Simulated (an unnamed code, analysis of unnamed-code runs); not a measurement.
# NaS (P6_3/mmc), nudged elastic band: V_S hop (2.1 Å) (q = +1), part 2 of 4

Wanted: path and barrier of a jump of S in NaS (P6_3/mmc) at charge +1. The case: V_S hop (2.1 Å), in a cell of 32 host atoms with 1 S taken out.

unnamed code; plane-wave PAW DFT, PBEsol; nudged elastic band between two relaxed defect structures at fixed charge in a uniform background.

So far: The starting structure; Relaxation of the start point, charge +1.

## (2) Relaxation of the start point, charge +1 (continued)

Level of this step: plane-wave PAW DFT, PBEsol; relaxation of all atoms of a defect supercell at fixed charge in a uniform background (unnamed code).

Step by step:

```tsv
step	energy less that of the first step (eV)	largest force component (eV/Å)
1	0.0000	0.5626
2	-0.2758	0.2753
3	-0.3486	0.0816
4	-0.3588	0.0424
5	-0.3615	0.0123
```

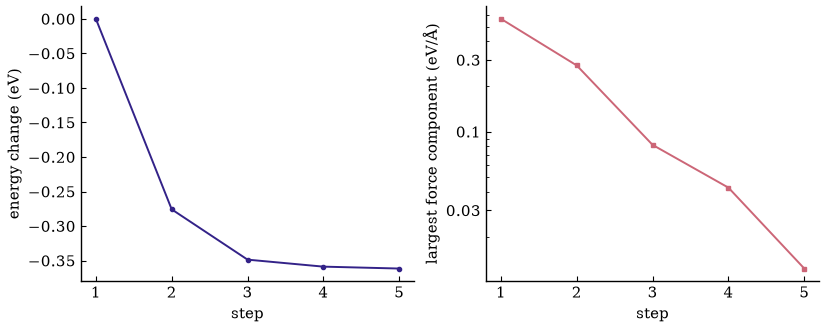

Energy and largest force along the relaxation.

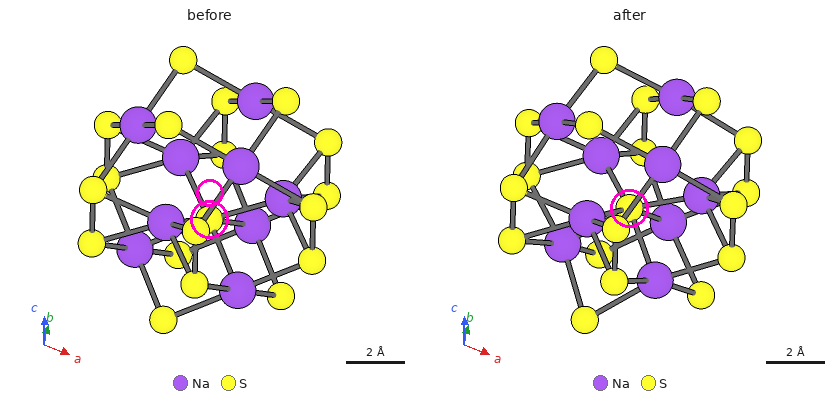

Before and after: the atoms that start within 5 Å of the centre. S14, which moves most, is ringed if it is among them. A ring with no atom in it marks the middle of the ideal hop.

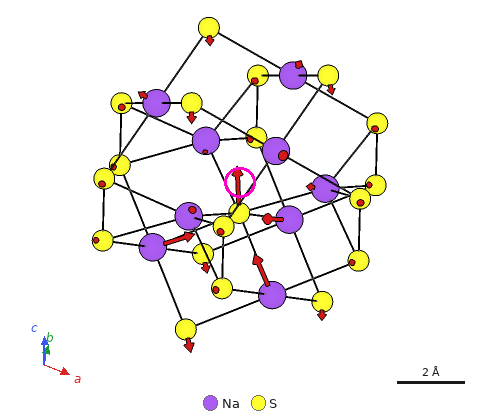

Displacements in the relaxation from the typed sites near the centre, exaggerated, the mean shift taken out; the longest in the cell stands for 0.33 Å. A ring marks the middle of the ideal hop wherever no atom is near it.

The atoms that moved most (Å, from the sites as typed, ahead of the random displacement, the mean shift of all atoms taken out):

```tsv
atom	dx	dy	dz	length
S14	-0.038	0.017	0.325	0.328
Na24	-0.232	0.131	0.136	0.299
Na9	0.197	0.134	0.099	0.258
Na16	-0.025	-0.233	0.104	0.256
Na18	-0.052	0.023	-0.126	0.138
S8	0.044	-0.013	-0.111	0.120
Na25	0.100	-0.056	0.028	0.118
S5	0.018	-0.021	-0.095	0.098
```

The relaxed structure:

```xyz
31
Lattice="8.9176 0.0000 0.0000 -4.4588 7.7229 0.0000 0.0000 0.0000 10.0654" Properties=species:S:1:pos:R:3 pbc="T T T"
Na    0.0089   -0.0172   -0.0329
Na    0.0231   -0.0135    5.0160
Na   -0.0280    2.6343    2.5132
Na    2.2719    1.2583    7.6009
S     0.0162    2.5500    6.3756
S     2.1822    1.2973    1.4051
S     2.1981    1.2998    3.5511
S     0.0427    2.5584    8.5225
Na   -2.0335    3.9927    0.1014
Na   -2.3107    3.8470    5.0598
Na   -2.2322    6.4324    2.4871
Na    0.0133    5.1376    7.5197
S    -2.2169    6.4259    6.3884
S    -0.0396    5.1624    1.7624
S    -2.1998    6.4248    8.5490
Na    4.4320   -0.2360    0.1070
Na    4.4404    0.0665    5.0592
Na    4.4057    2.5938    2.3928
Na    6.7358    1.2564    7.5856
S     4.4979    2.5477    6.5478
S     6.6471    1.2938    1.4192
S     6.6616    1.3016    3.5528
S     4.5128    2.5609    8.6825
Na    1.9963    3.9888    0.1384
Na    2.3279    3.8020    5.0634
Na    2.1585    6.4133    2.5115
Na    4.4984    5.1372    7.6102
S     2.2711    6.4072    6.3977
S     4.4185    5.1533    1.4100
S     4.4378    5.1759    3.5564
S     2.2382    6.4182    8.5477
```

Neighbours of S14 at the end:

```tsv
atom	distance (Å)
Na11	2.635
Na3	2.637
Na26	2.638
Na9	2.847
Na16	2.854
Na24	2.856
S15	4.124
S31	4.186
S8	4.209
Na10	4.214
Na17	4.216
```

Numbers from this step:

```yaml
free_energy: -36917.3845 eV
total_moment: 1 μB
integral_of_the_absolute_spin_density: 1.061 μB
spin_contamination: 7.28e-4
largest_move_from_the_ideal_geometry_of_this_structure_a_common_shift_of_the_far_atoms_taken_out: 0.3515 Å
```

The relaxation gained 0.362 eV and ended with a largest force component of 0.012 eV/Å.

## (3) Relaxation of the end point, charge +1

The end point is relaxed in the same cell and settings, so that the two energies compare.

File qp1_M1.end/input.yaml:

```yaml
crystal:
  lattice:
    - [8.91764388, 0.0, 0.0]
    - [-4.45882194, 7.72290614, 0.0]
    - [0.0, 0.0, 10.06536459]
  atoms:
    - { symbol: Na, position: [0.0, 0.0, 0.0] }
    - { symbol: Na, position: [0.0, 0.0, 0.5] }
    - { symbol: Na, position: [0.16666667, 0.33333333, 0.25] }
[... 2 atom lines left out ...]
    - { symbol: S, position: [0.33333333, 0.16666667, 0.1425377] }
[... 2 atom lines left out ...]
    - { symbol: Na, position: [0.0, 0.5, 0.0] }
    - { symbol: Na, position: [0.0, 0.5, 0.5] }
    - { symbol: Na, position: [0.16666667, 0.83333333, 0.25] }
[... 2 atom lines left out ...]
    - { symbol: S, position: [0.333333, 0.666667, 0.355811] }
[... 1 atom line left out ...]
    - { symbol: Na, position: [0.5, 0.0, 0.0] }
    - { symbol: Na, position: [0.5, 0.0, 0.5] }
[... 6 atom lines left out ...]
    - { symbol: Na, position: [0.5, 0.5, 0.0] }
    - { symbol: Na, position: [0.5, 0.5, 0.5] }
    - { symbol: Na, position: [0.66666667, 0.83333333, 0.25] }
[... 2 atom lines left out ...]
    - { symbol: S, position: [0.83333333, 0.66666667, 0.1425377] }
[... 1 atom line left out ...]
    - { symbol: S, position: [0.66666667, 0.83333333, 0.8574623] }
total_charge: 1
basis:
  ecutwfc: 420
  xc_grid: 2
hamiltonian:
  xc: pbesol
kpoints:
  mp_grid: { grid: [1, 1, 1], shift: [0.25, 0.25, 0.25] }
magnetization:
  spin_polarized: true
  initial_magnetization: 1
  spin_locking: { lock_magnetization: hard }
scf:
  occupations: { method: fixed }
  max_iter: 80
output:
  forces: true
relax:
  f_tol: 0.02
  max_steps: 70
  random_displacement: { amplitude: 0.03, seed: 919 }
```

Command:

```console
$ dft run input.yaml --threads 4 --pin off --max-ram 7536MiB --backend cpu --events-out ev --progress --plain --runs-dir out
```

Numbers of over 12 decimals in the logs are rounded to 6 here.

Log:

```text
[...]
Crystal: 31 atoms, lattice volume = 693.203 Å³
Basis set: ecut = 420 eV, 13539 PW (Γ), exchange–correlation on 120×120×144 points (8 copies of the dense FFT grid, shifted against one another)
Bands: 148, of which v1, the nominal top of the filled ones, is band 117 counted from 1 (116 counted from 0)
Symmetry: 1 space group operations
k-points: 1
[...]
Starting moments: Σ|m| = 1 μB on 31 of 31 sites
[...]
SCF iter   1: F=—  HF=-36927.075904 eV  |F-HF|=—  |Δ(HF+E_count)|=         —  Δρ=3.08e-2 (↑2.73e-2 ↓3.08e-2)  dr2=2.27e1  dr2_m=5.52e-2  M=1.000 μB ∫|m|=1.022 μB  β_m=0.30  ethr=3.10e-3  ⟨swp⟩=5.0  Hψ=951  notcnv=0  defer=53
[...]
- { symbol: S, position: [0.170181, 0.329730, 0.864594] }
    - { symbol: Na, position: [-0.009307, 0.497725, -0.001847] }
    - { symbol: Na, position: [0.029800, 0.517309, 0.490309] }
    - { symbol: Na, position: [0.165579, 0.833098, 0.253737] }
    - { symbol: Na, position: [0.334320, 0.665528, 0.753681] }
    - { symbol: S, position: [0.167469, 0.829766, 0.650692] }
    - { symbol: S, position: [0.330263, 0.669330, 0.324648] }
    - { symbol: S, position: [0.167103, 0.831901, 0.865473] }
[...]
- { symbol: S, position: [0.668001, 0.327386, 0.638234] }
[...]
- { symbol: Na, position: [0.507204, 0.491847, -0.001918] }
    - { symbol: Na, position: [0.482702, 0.517631, 0.486412] }
    - { symbol: Na, position: [0.657971, 0.831827, 0.250720] }
    - { symbol: Na, position: [0.836487, 0.663033, 0.744895] }
    - { symbol: S, position: [0.668279, 0.829271, 0.653207] }
    - { symbol: S, position: [0.830498, 0.668373, 0.147784] }
    - { symbol: S, position: [0.830773, 0.670328, 0.361048] }
    - { symbol: S, position: [0.669187, 0.831847, 0.866568] }
[key lines of the parts left out:]
SCF converged after 9 iterations
Magnetization: 1.0000 μB (117.0000 up, 116.0000 down)
Free energy (F): -36917.384536 eV
Fermi energy:    3.228650 (↑ 3.213888, ↓ 3.228650) eV
```

Wall time 32 s (4 threads of Intel Xeon 6975P-C (Granite Rapids), shared host); peak memory 1.3 GiB; 1.7 min of CPU time.

Relaxation path:

```tsv
step	energy less that of the first step (eV)	largest force component (eV/Å)
1	0.0000	0.5455
2	-0.2810	0.2499
3	-0.3369	0.0847
4	-0.3291	0.0695
5	-0.3462	0.0257
6	-0.3473	0.0155
```

Relaxation step 4 was tried and not accepted.

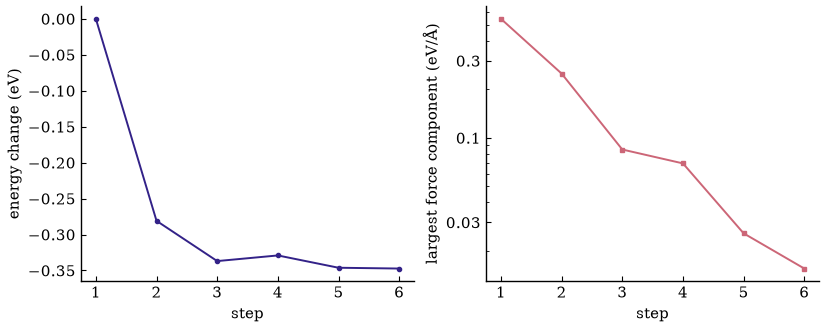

Energy and largest force along the relaxation.

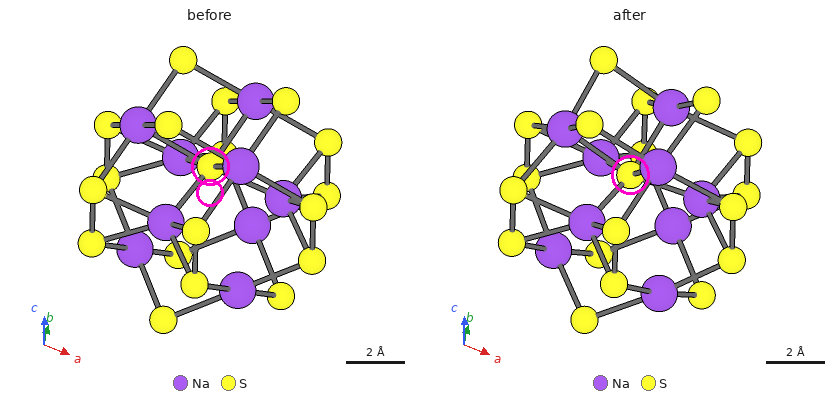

Before and after: the atoms that start within 5 Å of the centre. S14, which moves most, is ringed if it is among them. A ring with no atom in it marks the middle of the ideal hop.

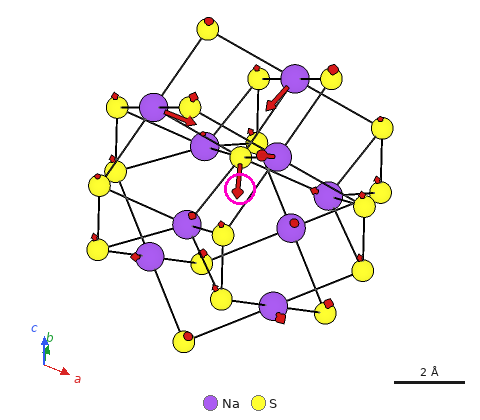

Displacements in the relaxation from the typed sites near the centre, exaggerated, the mean shift taken out; the longest in the cell stands for 0.32 Å. A ring marks the middle of the ideal hop wherever no atom is near it.

The atoms that moved most (Å, from the sites as typed, ahead of the random displacement, the mean shift of all atoms taken out):

```tsv
atom	dx	dy	dz	length
S14	-0.038	0.024	-0.316	0.320
Na25	-0.231	0.139	-0.139	0.304
Na17	-0.018	-0.239	-0.099	0.259
Na10	0.190	0.137	-0.100	0.255
Na18	-0.049	0.032	0.131	0.143
Na24	0.102	-0.060	-0.022	0.120
S28	0.034	-0.028	0.105	0.114
S31	0.031	-0.008	0.089	0.094
```

Neighbours of S14 at the end:

```tsv
atom	distance (Å)
Na11	2.635
Na3	2.637
Na26	2.638
Na17	2.851
Na10	2.857
Na25	2.858
S13	4.123
S5	4.189
Na16	4.202
Na9	4.204
S28	4.214
```

Read from the output:

* free energy: -36917.3845 eV
* total moment: 1 μB
* integral of the absolute spin density: 1.061 μB
* spin contamination: 7.33e-4
* largest move from the ideal geometry of this structure, a common shift of the far atoms taken out: 0.3419 Å

The relaxation gained 0.347 eV and ended with a largest force component of 0.016 eV/Å. The end lies within 1 meV of the start.

(Part 2 of 4 ends here.)

[Logs are printed without paths, hosts, clocks, repeated set-up lines and the standing remarks that a program may print on its own settings, such as how far it seeks lower states.]

[Hosts, paths, dates, database ids (printed as entryN), source tags and the programs' standing remarks are cut or masked in the printed files.]
